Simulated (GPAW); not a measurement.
# MgO (Periclase, Fm-3m): the Mg K absorption edge, part 2 of 2

Aim: the near-edge shape at the Mg K edge of MgO (Periclase, Fm-3m), and what the core hole does to it.

GPAW 26.7.0; X-ray absorption from dipole matrix elements to empty bands, plane-wave PAW PBE.

So far. Step 2 (The field without a hole): The mesh shows a gap of 4.74 eV, so the hole is first treated in a charged cell, without the excited electron. Step 3 (Spectrum without a core hole, Mg atom 1): Main maxima below 24 eV (height): 4.8 eV (0.77), 12.4 eV (3.27) and 23.2 eV (1.19). A K edge sees empty p states on the absorber.

The database entry behind the starting cell differs from later determinations by our own check (about 0.1 % long), so it need not match the best structure at ambient conditions.

## Step 5: Spectrum with FCH, Mg atom 1

The holes are 6.0 Å apart. In GPAW the data set carries the hole's charge, so charge=0 means a charged cell and charge=-1 a neutral one. The excited electron is left out and a uniform background balances the charge. After the field has converged, empty bands are computed with the density fixed and the dipole matrix elements are summed.

Contents of xas.py:

```python
import numpy as np
from ase import Atoms
from gpaw import GPAW, PW, FermiDirac, Mixer, MixerDif, setup_paths
from gpaw.test import gen
setup_paths.insert(0, '.')
gen('Mg', name='fch1s', xcname='PBE', corehole=(1, 0, 1), write_xml=True)

atoms = Atoms('Mg8O8',
    cell=[[0, 4.217, 4.217],
     [4.217, 0, 4.217],
     [4.217, 4.217, 0]],
    scaled_positions=[[0, 0, 0],
     [0, 0, 0.5],
     [0, 0.5, 0],
     [0.5, 0, 0],
     [0, 0.5, 0.5],
     [0.5, 0, 0.5],
     [0.5, 0.5, 0],
     [0.5, 0.5, 0.5],
     [0.25, 0.25, 0.25],
     [0.25, 0.25, 0.75],
     [0.25, 0.75, 0.25],
     [0.75, 0.25, 0.25],
     [0.25, 0.75, 0.75],
     [0.75, 0.25, 0.75],
     [0.75, 0.75, 0.25],
     [0.75, 0.75, 0.75]],
    pbc=True)
atoms.calc = calc = GPAW(legacy_gpaw=True, mode=PW(500), xc='PBE', setups={0: 'fch1s'},
    kpts={'size': (4, 4, 4), 'gamma': True}, occupations=FermiDirac(0.02),
    charge=0, mixer=Mixer(0.1, 5, 50), maxiter=150,
    convergence={'density': 0.0001}, txt='scf.txt')
energy = atoms.get_potential_energy() + calc.get_reference_energy()
ef = calc.get_fermi_level()
out = dict(energy=energy, fermi=ef, forces=atoms.get_forces().tolist())
print(f'all-electron energy {energy:.4f} eV, Fermi level {ef:.4f} eV')
ev = np.array([[calc.get_eigenvalues(k, s) for k in range(len(calc.get_ibz_k_points()))] for s in range(calc.get_number_of_spins())])
out['homo'], out['lumo'], out['counts'] = ev[ev < ef].max(), ev[ev > ef].min(), sorted(set((ev < ef).sum((0, 2)).tolist()))

from gpaw.xas import XAS
nb = int(calc.get_number_of_electrons() / 2) + 92
nscf = calc.fixed_density(kpts={'size': (5, 5, 5), 'gamma': True},
    convergence={'eigenstates': 1.0}, txt='nscf.txt')
nscf.diagonalize_full_hamiltonian(nbands=nb)
cell = atoms.cell.array
ops = [cell.T @ U.T @ np.linalg.inv(cell.T) for U in nscf.wfs.kd.symmetry.op_scc]
cut = (out['homo'] + out['lumo']) / 2  # filled below, empty above
E = np.arange(-6, 34, 0.1)
fwhm = np.interp(E, [4, 25], [0.9, 3.5])
Y, X, zero, highest = 0, 0, 1e9, 1e9
for spin in range(nscf.get_number_of_spins()):
    xas = XAS(nscf, mode='all', center=0, spin=spin)
    eps = xas.eps_kn
    d = xas.sigma_cmkn  # core-to-band dipole matrix elements, k weights included
    T = np.einsum('amkn,bmkn->abkn', d, d.conj()).real
    T = sum(np.einsum('ai,ijkn,bj->abkn', R, T, R) for R in ops) / len(ops)
    zero, highest = min(zero, eps[eps > cut].min()), min(highest, eps[:, -1].min())
    lines = [(eps, T)] if spin == 0 else lines + [(eps, T)]
for eps, T in lines:
    f = np.einsum('aakn->akn', T).reshape(3, -1)
    x = eps.ravel() - zero
    w = np.interp(x, E, fwhm) / 2.35482
    g = np.exp(-0.5 * ((E[:, None] - x) / w) ** 2) / (w * (2 * np.pi) ** 0.5)
    Y = Y + (f * (x >= 0)) @ g.T
    X = X + (f * (x < 0)) @ g.T
out.update(E=E.round(2).tolist(), xas=Y.tolist(), xes=X.tolist(), zero=zero, valid=highest - zero, nk=len(eps), nb=nb)
for i in range(0, len(E), 10):
    print(f'{E[i]:7.2f}', *(f'{v:10.3e}' for v in Y[:, i]))
import json
json.dump(out, open('out.json', 'w'))
```

Run with:

```
> OMP_NUM_THREADS=1 python xas.py
```

Numbers of over 12 decimals in the logs are rounded to 6 here.

Output:

```text
Input parameters:
  convergence: {density: 0.0001}
  kpts: {gamma: True,
         size: (4, 4, 4)}
  maxiter: 150
  mixer: {backend: pulay,
          beta: 0.1,
          method: separate,
          nmaxold: 5,
          weight: 50}
  mode: {ecut: 500.0,
         name: pw}
  occupations: {fixmagmom: False,
                name: fermi-dirac,
                width: 0.02}
  setups: {0: fch1s}
  xc: PBE

Initialize ...

[... PAW data sets ...]

Reference energy: -58601.667708  # eV

Spin-paired calculation

[... convergence settings ...]
Symmetries present (total): 48
  [... symmetry matrices ...]

64 k-points: 4 x 4 x 4 Monkhorst-Pack grid + [1/8,1/8,1/8]
8 k-points in the irreducible part of the Brillouin zone
       k-points in crystal coordinates                weights
   0:     0.00000000    0.00000000    0.00000000          1/64
   1:     0.25000000    0.25000000    0.00000000          6/64
   2:     0.25000000    0.25000000    0.25000000          8/64
   3:     0.50000000    0.25000000   -0.25000000          6/64
   4:     0.50000000    0.25000000    0.25000000         12/64
   5:     0.50000000    0.50000000    0.00000000          3/64
   6:     0.50000000    0.50000000    0.25000000         24/64
   7:     0.50000000    0.50000000    0.50000000          4/64

Wave functions: Plane wave expansion
  Cutoff energy: 500.000 eV
  Number of coefficients (min, max): 3787, 3839
  Pulay-stress correction: 0.000000 eV/Ang^3 (de/decut=0.000000)
  Using FFTW library
  Wavefunction extrapolation:
    Improved wavefunction reuse through dual PAW basis

Occupation numbers: Fermi-Dirac:
  width: 0.0200  # eV

Eigensolver
   Davidson(niter=2)

Densities:
  Coarse grid: 32*32*32 grid
  Fine grid: 64*64*64 grid
  Total Charge: 1.000000

Density mixing:
  Method: separate
  Backend: pulay
  Linear mixing parameter: 0.1
  old densities: 5
  Width of damping distribution: 1.1
  Damping of long wavelength oscillations: 50

[... Hamiltonian set-up ...]
Number of atoms: 16
Number of atomic orbitals: 96
Number of bands in calculation: 81
Number of valence electrons: 128
Bands to converge: occupied

... initialized

Initializing position-dependent things.

Density initialized from atomic densities
Creating initial wave functions:
  81 bands from LCAO basis set

                          O
                    O
                     O

               O    Mg   O
             Mg   O
               Mg   O
        Mg   O    Mg

            Mg
             Mg
       Mg

Atomic positions and initial magnetic moments

Positions:
   0 Mg     0.000000    0.000000    0.000000    ( 0.0000,  0.0000,  0.0000)
   1 Mg     2.108500    2.108500    0.000000    ( 0.0000,  0.0000,  0.0000)
   2 Mg     2.108500    0.000000    2.108500    ( 0.0000,  0.0000,  0.0000)
   3 Mg     0.000000    2.108500    2.108500    ( 0.0000,  0.0000,  0.0000)
   4 Mg     4.217000    2.108500    2.108500    ( 0.0000,  0.0000,  0.0000)
   5 Mg     2.108500    4.217000    2.108500    ( 0.0000,  0.0000,  0.0000)
   6 Mg     2.108500    2.108500    4.217000    ( 0.0000,  0.0000,  0.0000)
[...]
13 O      4.217000    6.325500    4.217000    ( 0.0000,  0.0000,  0.0000)
  14 O      4.217000    4.217000    6.325500    ( 0.0000,  0.0000,  0.0000)
  15 O      6.325500    6.325500    6.325500    ( 0.0000,  0.0000,  0.0000)

Unit cell:
           periodic     x           y           z      points  spacing
  1. axis:    yes    0.000000    4.217000    4.217000    32     0.1522
  2. axis:    yes    4.217000    0.000000    4.217000    32     0.1522
  3. axis:    yes    4.217000    4.217000    0.000000    32     0.1522

  Lengths:   5.963739   5.963739   5.963739
  Angles:   60.000000  60.000000  60.000000

Effective grid spacing dv^(1/3) = 0.1660

iter:   1  -118.211655
iter:   2  -114.233678   -0.40  -1.04
iter:   3  -110.051618   -0.43  -1.15
iter:   4  -110.667114   -0.56  -1.42
iter:   5  -110.153472   -1.21  -1.68
iter:   6  -110.089112   -2.11  -2.20
iter:   7  -110.077427   -3.32  -2.61
iter:   8  -110.077967c  -3.95  -3.01
iter:   9  -110.076788c  -4.00  -3.01
iter:  10  -110.075993c  -4.47  -3.14
iter:  11  -110.076005c  -4.85  -3.60
iter:  12  -110.076002c  -6.13  -3.83
iter:  13  -110.076012c  -6.52  -3.97
iter:  14  -110.076002c  -6.42  -4.09c
iter:  15  -110.076003c  -7.31  -4.26c
iter:  16  -110.076002c  -7.68c -4.46c

Converged after 16 iterations.

Dipole moment: (0.000000, 0.000000, 0.000000) |e|*Ang

Energy contributions relative to reference atoms: (reference = -58601.667708)

Kinetic:        +44.451022
Potential:      -48.307073
External:        +0.000000
XC:            -106.173260
Entropy (-ST):   -0.000000
Local:           -0.046692
SIC:             +0.000000
--------------------------
Free energy:   -110.076002
Extrapolated:  -110.076002

Showing only first 2 kpts
 Kpt  Band  Eigenvalues  Occupancy
  0    62      4.98402    2.00000
  0    63      4.98402    2.00000
  0    64      9.15322    0.00000
  0    65     12.30561    0.00000

  1    62      4.79372    2.00000
  1    63      4.79409    2.00000
  1    64     10.34274    0.00000
[...]
Fermi level: 6.03980

Gap: 4.169 eV
Transition (v -> c):
  (s=0, k=0, n=63, [0.00, 0.00, 0.00]) -> (s=0, k=0, n=64, [0.00, 0.00, 0.00])
No difference between direct/indirect transitions

Forces in eV/Ang:
  0 Mg    0.00000    0.00000   -0.00000
  1 Mg    0.00000    0.00000    0.00000
  2 Mg    0.00000   -0.00000    0.00000
  3 Mg   -0.00000   -0.00000    0.00000
  4 Mg   -0.00000    0.00000    0.00000
  5 Mg    0.00000   -0.00000   -0.00000
  6 Mg    0.00000   -0.00000   -0.00000
[...]
13 O    -0.00000    1.49287   -0.00000
 14 O    -0.00000   -0.00000    1.49287
 15 O    -0.00000    0.00000    0.00000
Scalar-relativistic atomic PBE calculation for Mg (Magnesium, Z=12)
Core hole in 1s state (1s occupation: 1.0)
450 radial gridpoints.
|------------------------------------------------|
|------------------------------------------------|
[... the atom generator's iteration count ...]

Energy contributions:
-------------------------
Kinetic:     +151.717088
XC:           -13.132644
Potential:   -290.261212
-------------------------
Total:       -151.676768

state      eigenvalue         ekin         rmax
-----------------------------------------------
1s^1.0 :   -50.923461    70.317639        0.084
2s^2.0 :    -4.061473    10.131625        0.516
2p^6.0 :    -2.901946     9.781711        0.431
3s^2.0 :    -0.533020     1.222967        2.067
3p^0.0 :    -0.339520     0.901380        2.391
-----------------------------------------------
(units: Bohr and Hartree)

Generating PAW setup
Kinetic energy of the core from tauc = 70.449269452856
Cutoffs:
rc(s)=2.060
rc(p)=2.050
rc(d)=1.960
rc(vbar)=2.000
rc(comp)=1.950
rc(nct)=2.060

Kinetic energy of the core states: 70.317639
Charge: 1.0
Core electrons: 1.0
Valence electrons: 10.0
Pseudo-core charge: 0.000000
Shape function alpha=2.630
Pseudo-electron charge 2.557862
state    eigenvalue         norm
--------------------------------
2s(2) :    -4.061473     0.088492
3s(2) :    -0.533020     1.047036
2p(6) :    -2.901946     0.047801
3p(0) :    -0.339520     0.999565
*d    :     0.000000
--------------------------------

Diagonalizing with gridspacing h=0.050

state   all-electron     PAW
-------------------------------
2s:      -4.061473    -4.061995
2p:      -2.901946    -2.902599
*d:                   -0.118334
*f:                   -0.021630
-------------------------------
all-electron energy -58711.7437 eV, Fermi level 6.0398 eV
[...]
31.00  1.778e-06  1.778e-06  1.778e-06
  32.00  1.258e-06  1.258e-06  1.258e-06
  33.00  7.061e-07  7.061e-07  7.061e-07
```

Wall time 21 min (1 thread of Arm Neoverse V2, shared host); peak memory 1.8 GiB.

The Mg K spectrum, Mg atom 1, full core hole (charged cell) (energy from the lowest empty level; intensity scaled to a mean of 1 over the first 20 eV):

| E (eV) | intensity |
| --- | --- |
| -2.0 | 0.00 |
| -0.5 | 0.00 |
| 1.0 | 0.02 |
| 2.5 | 0.23 |
| 4.0 | 1.75 |
| 5.5 | 1.44 |
| 7.0 | 0.73 |
| 8.5 | 2.04 |
| 10.0 | 2.09 |
| 11.5 | 2.12 |
| 13.0 | 0.80 |
| 14.5 | 0.48 |
| 16.0 | 0.40 |
| 17.5 | 0.41 |
| 19.0 | 0.54 |
| 20.5 | 0.65 |
| 22.0 | 0.68 |
| 23.5 | 0.68 |
| 25.0 | 0.57 |
| 26.5 | 0.38 |
| 28.0 | 0.29 |

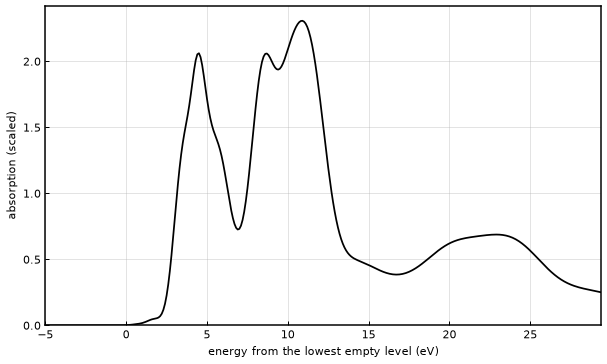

The Mg K edge, Mg atom 1, full core hole (charged cell): main maxima at 4.5, 8.7 and 10.9 eV.

Main maxima below 24 eV (height): 4.5 eV (2.06), 8.7 eV (2.06), 10.9 eV (2.31) and 22.9 eV (0.69). 

The hole costs E(hole) − E(ground) = 1306.50 eV, and the lowest empty level of the hole cell on the spectrum's mesh lies at 9.15 eV, which puts the zero at 1315.65 eV. One term is added: -12.99 eV, since the hole is spin-paired here and a spin-polarised one costs that much less in the free atom (computed apart). The photon energy is then 1302.66 eV. The tabulated edge of the element is 1303 eV. The functional and the charged cell's background leave an error of a few eV in such absolute values.

## Step 6: Excitation energy, Mg atom 1

With the excited electron kept in the cell the system stays neutral, and the energy difference is an excitation energy by itself. In a small cell that electron takes up a good share of the lowest empty band, or all of one, which shifts the value from the true onset.

Changed against the first core-hole run: core hole to XCH, with the smearing that suits a partly filled band.

Contents of scf.py:

```python
import numpy as np
from ase import Atoms
from gpaw import GPAW, PW, FermiDirac, Mixer, MixerDif, setup_paths
from gpaw.test import gen
setup_paths.insert(0, '.')
gen('Mg', name='fch1s', xcname='PBE', corehole=(1, 0, 1), write_xml=True)

atoms = Atoms('Mg8O8',
    cell=[[0, 4.217, 4.217],
     [4.217, 0, 4.217],
     [4.217, 4.217, 0]],
    scaled_positions=[[0, 0, 0],
     [0, 0, 0.5],
     [0, 0.5, 0],
     [0.5, 0, 0],
     [0, 0.5, 0.5],
     [0.5, 0, 0.5],
     [0.5, 0.5, 0],
     [0.5, 0.5, 0.5],
     [0.25, 0.25, 0.25],
     [0.25, 0.25, 0.75],
     [0.25, 0.75, 0.25],
     [0.75, 0.25, 0.25],
     [0.25, 0.75, 0.75],
     [0.75, 0.25, 0.75],
     [0.75, 0.75, 0.25],
     [0.75, 0.75, 0.75]],
    pbc=True)
atoms.calc = calc = GPAW(legacy_gpaw=True, mode=PW(500), xc='PBE', setups={0: 'fch1s'},
    kpts={'size': (4, 4, 4), 'gamma': True}, occupations=FermiDirac(0.04),
    charge=-1, mixer=Mixer(0.1, 5, 50), maxiter=150,
    convergence={'density': 0.0001}, txt='scf.txt')
energy = atoms.get_potential_energy() + calc.get_reference_energy()
ef = calc.get_fermi_level()
out = dict(energy=energy, fermi=ef, forces=atoms.get_forces().tolist())
print(f'all-electron energy {energy:.4f} eV, Fermi level {ef:.4f} eV')
ev = np.array([[calc.get_eigenvalues(k, s) for k in range(len(calc.get_ibz_k_points()))] for s in range(calc.get_number_of_spins())])
out['homo'], out['lumo'], out['counts'] = ev[ev < ef].max(), ev[ev > ef].min(), sorted(set((ev < ef).sum((0, 2)).tolist()))
import json
json.dump(out, open('out.json', 'w'))
```

Run with:

```
> OMP_NUM_THREADS=1 python scf.py
```

Output:

```text
Input parameters:
  charge: -1
  convergence: {density: 0.0001}
  kpts: {gamma: True,
         size: (4, 4, 4)}
  maxiter: 150
  mixer: {backend: pulay,
          beta: 0.1,
          method: separate,
          nmaxold: 5,
          weight: 50}
  mode: {ecut: 500.0,
         name: pw}
  occupations: {fixmagmom: False,
                name: fermi-dirac,
                width: 0.04}
  setups: {0: fch1s}
  xc: PBE

[...]
2s(2) :    -4.061473     0.088492
3s(2) :    -0.533020     1.047036
2p(6) :    -2.901946     0.047801
3p(0) :    -0.339520     0.999565
*d    :     0.000000
--------------------------------

Diagonalizing with gridspacing h=0.050

state   all-electron     PAW
-------------------------------
2s:      -4.061473    -4.061995
2p:      -2.901946    -2.902599
*d:                   -0.118334
*f:                   -0.021630
-------------------------------
all-electron energy -58701.0775 eV, Fermi level 11.4201 eV
[key lines of the parts left out:]
Converged after 16 iterations.
Dipole moment: (0.000000, 0.000000, -0.000000) |e|*Ang
Free energy:    -99.413165
Fermi level: 11.42009
```

It took 72 s on 1 thread; peak memory 0.32 GiB.

The total-energy difference is 1317.16 eV. With the free-atom term of -12.99 eV for this edge, the photon energy is 1304.17 eV.

## Step 7: What the core hole does

Both curves are counted from their own zero, so only the shift of weight within the empty states shows.

| E (eV) | no hole | FCH |
| --- | --- | --- |
| -2.0 | 0.00 | 0.00 |
| -1.0 | 0.00 | 0.00 |
| 0.0 | 0.00 | 0.00 |
| 1.0 | 0.01 | 0.02 |
| 2.0 | 0.06 | 0.06 |
| 3.0 | 0.34 | 0.80 |
| 4.0 | 0.64 | 1.75 |
| 5.0 | 0.75 | 1.71 |
| 6.0 | 0.48 | 1.22 |
| 7.0 | 0.51 | 0.73 |
| 8.0 | 0.83 | 1.64 |
| 9.0 | 0.92 | 2.00 |
| 10.0 | 0.97 | 2.09 |
| 11.0 | 1.70 | 2.30 |
| 12.0 | 3.05 | 1.70 |
| 13.0 | 2.98 | 0.80 |
| 14.0 | 1.94 | 0.51 |
| 15.0 | 1.24 | 0.46 |
| 16.0 | 0.82 | 0.40 |
| 17.0 | 0.68 | 0.39 |
| 18.0 | 0.73 | 0.44 |
| 19.0 | 0.82 | 0.54 |
| 20.0 | 0.96 | 0.62 |
| 21.0 | 1.10 | 0.66 |
| 22.0 | 1.17 | 0.68 |
| 23.0 | 1.19 | 0.69 |
| 24.0 | 1.16 | 0.66 |
| 25.0 | 1.02 | 0.57 |
| 26.0 | 0.80 | 0.44 |
| 27.0 | 0.63 | 0.34 |
| 28.0 | 0.54 | 0.29 |
| 29.0 | 0.49 | 0.26 |

With each curve scaled to its own mean, the area from −2 to 6 eV with the hole is 5.1 against 2.1, and the centre of weight from −1 to 20 eV moves by -2.5 eV: the hole pulls the absorber's empty states down.

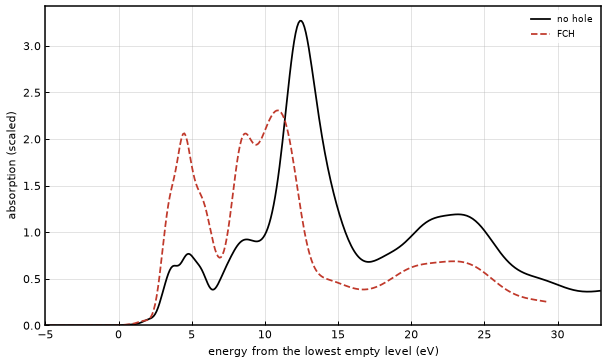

The Mg K edge with and without the core hole, each from its own zero; the highest intensity below 16 eV lies at 10.9 eV with the hole.

## Step 8: Summary of results

| Quantity | Value |
| --- | --- |
| absorber and edge | Mg K, atom 1 of the ground-state input (counted from 1) |
| surroundings | 6 O at 2.11 Å (octahedral, site symmetry m-3m) |
| highest intensity below 16 eV | 10.9 eV above the zero, height 2.31 |
| photon energy of the zero, with the added terms | 1302.7 eV (raw 1315.7 eV; uncertain by a few eV) |

What this shows: The Mg K edge of atom 1, with 6 O at 2.11 Å (octahedral, site symmetry m-3m), has its highest intensity of the first 16 eV at 10.9 eV above the zero, near 1314 eV in photon energy (uncertain by a few eV), 2.3 times the mean level of the first 20 eV (Gaussian full width 0.9 eV up to 4 eV, rising linearly to 3.5 eV at 25 eV). With each curve scaled to its own mean, the area from −2 to 6 eV with the hole is 5.1 against 2.1, and the centre of weight from −1 to 20 eV moves by -2.5 eV: the hole pulls the absorber's empty states down. The neutral-cell energy lies +1.5 eV from the charged-cell zero, a gap made of the charged-cell error and of where the added electron settles. The holes are only 6.0 Å apart, so the shape is probably not converged with cell size; no larger cell was run here. The mesh is coarse (0.26 Å⁻¹ between points), so small maxima may be mesh ripples. The structure is a published determination, not relaxed.

[Banner, clock and machine lines of the logs are left out without a mark of their own.]

[Logs are printed without paths, hosts, clocks, repeated set-up lines and the standing remarks that a program may print on its own settings, such as how far it seeks lower states.]

[Hosts, paths, dates, database ids (printed as entryN), source tags and the programs' standing remarks are cut or masked in the printed files.]

[Lists of maxima count a maximum above −3 eV only where it reaches 4 % of the highest in the window and stands out from its surroundings by 2 % of it (1.5 % where it reaches 55 %); shoulders and weaker maxima are passed over, and of the rest the first, up to two pre-edge ones and the few strongest are named.]
